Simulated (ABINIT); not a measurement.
System: PbF₂, space group Fm-3m (No. 225).

Input of the run:
```
ndtset 3

pp_dirpath "./"
pseudos "Pb.upf, F.upf"

acell 7.9203111546 7.9203111546 7.9203111546
rprim
     0.0000000000     0.7071067812     0.7071067812
     0.7071067812     0.0000000000     0.7071067812
     0.7071067812     0.7071067812     0.0000000000
ntypat 2
znucl 82 9
natom 3
typat 1 2 2
xred
            0.0            0.0            0.0
            3/4            3/4            3/4
            1/4            1/4            1/4

ecut 35.0

ngkpt 4 4 4
nshiftk 4
shiftk
     0.5000000000     0.5000000000     0.5000000000
     0.5000000000     0.0000000000     0.0000000000
     0.0000000000     0.5000000000     0.0000000000
     0.0000000000     0.0000000000     0.5000000000

ixc 11

nband 14
occopt 1

nstep 80
diemac 6.0

prteig 0
prtebands 0
prtwf 0
prtden 0
prtpot 0

kptopt1 1
tolvrs1 1.0e-15
prtwf1 1

iscf2 -3
rfelfd2 2
rfdir2 1 1 1
getwfk2 1
kptopt2 2
nqpt2 1
qpt2 0.0 0.0 0.0
tolwfr2 1.0e-18
prtwf2 1

rfelfd3 3
rfdir3 1 1 1
getwfk3 1
getddk3 2
kptopt3 2
nqpt3 1
qpt3 0.0 0.0 0.0
tolvrs3 1.0e-10
```

Launched with:
```bash
mpirun --bind-to none -np 4 abinit run.abi > log 2>&1
mrgddb < mrgddb.in > mrgddb.log 2>&1
anaddb anaddb.abi > anaddb.log 2>&1
```

Calculation (ABINIT 10.8.3): Born effective charges by linear response at the zone centre, in units of the proton charge, Cartesian axes of the given cell; plane-wave DFT, no spin polarisation. Level: PBE.

| setting | value |
| --- | --- |
| k mesh | 4×4×4 |
| occupations | fixed |
| potentials | PseudoDojo NC SR PBE v0.4.1 standard |
| wave cutoff | 952.4 eV |
| program settings | cutoff over hint 0.83 |

Describe the result: the mean Born effective charge of each atom. The cases: Pb; F 1; F 2.

The largest in size is that of Pb, 3.17 e, and the charges add up to 0.00 e. The charges are isotropic.

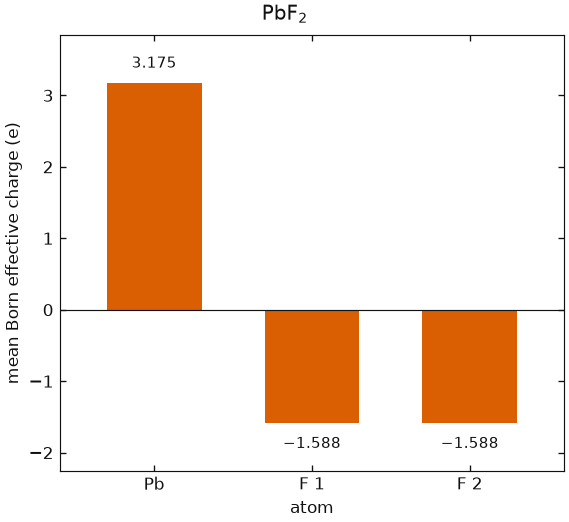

Keep in mind: cutoff too low for stress; shifted mesh, misses the zone centre; spin-orbit coupling left out, heavy elements; the cutoff is too low for a sound stress, which is left out.

Run time: the ABINIT run behind this (3 atoms in its input) took 4.4 min of wall time on 4 MPI ranks of Arm Neoverse V2. The host was shared with other jobs.
